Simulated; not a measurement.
# WP₂: vibrational heat capacity

WP₂ in the orthorhombic space group Cmc2₁, a = 3.149 Å, b = 11.134 Å and c = 4.955 Å. The phonons behind the curve were computed with PBEsol from force constants that density-functional perturbation theory gave on 4 × 4 × 2 wavevectors, at the computed lattice constants.

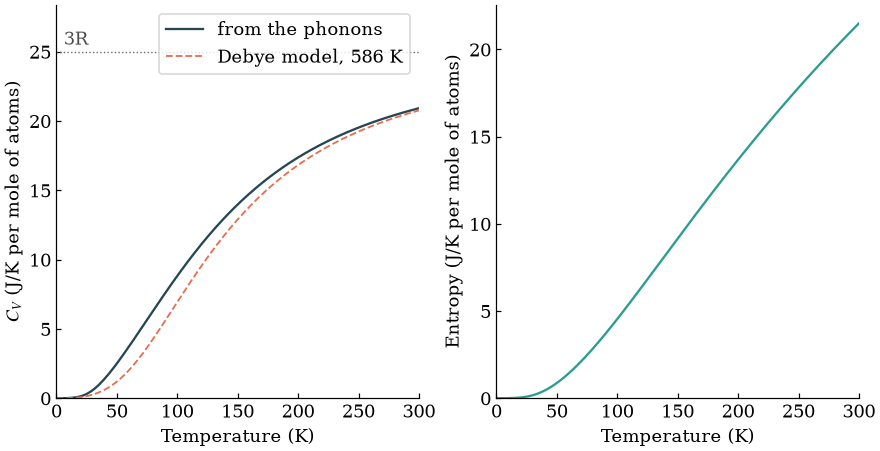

At 300 K the heat capacity is 20.9 J/K per mole of atoms, 84 % of the classical 3R = 24.9. Half of 3R is reached at 133 K. The highest phonon frequency is 546 cm⁻¹, which corresponds to 785 K: far below that temperature the stiffest modes are hardly excited. The dashed line is a Debye model with 586 K, taken from the second moment of the spectrum. It departs most near 82 K, where it is 2.0 J/K lower than the sum over the computed modes. The vibrational entropy at 300 K is 21.5 J/K per mole of atoms. The calculation is harmonic and at constant volume, so a measured heat capacity at constant pressure lies somewhat higher at high temperature.

Cost of the run (DFPT phonons, PBEsol, P2W, 6 atoms, k-mesh 12×12×8, cutoff 420 eV, q-mesh 4×4×2): 29 s of wall time on 1 × NVIDIA GB200 (shared by up to 2 runs) with 16 threads of Arm Neoverse V2, shared host.
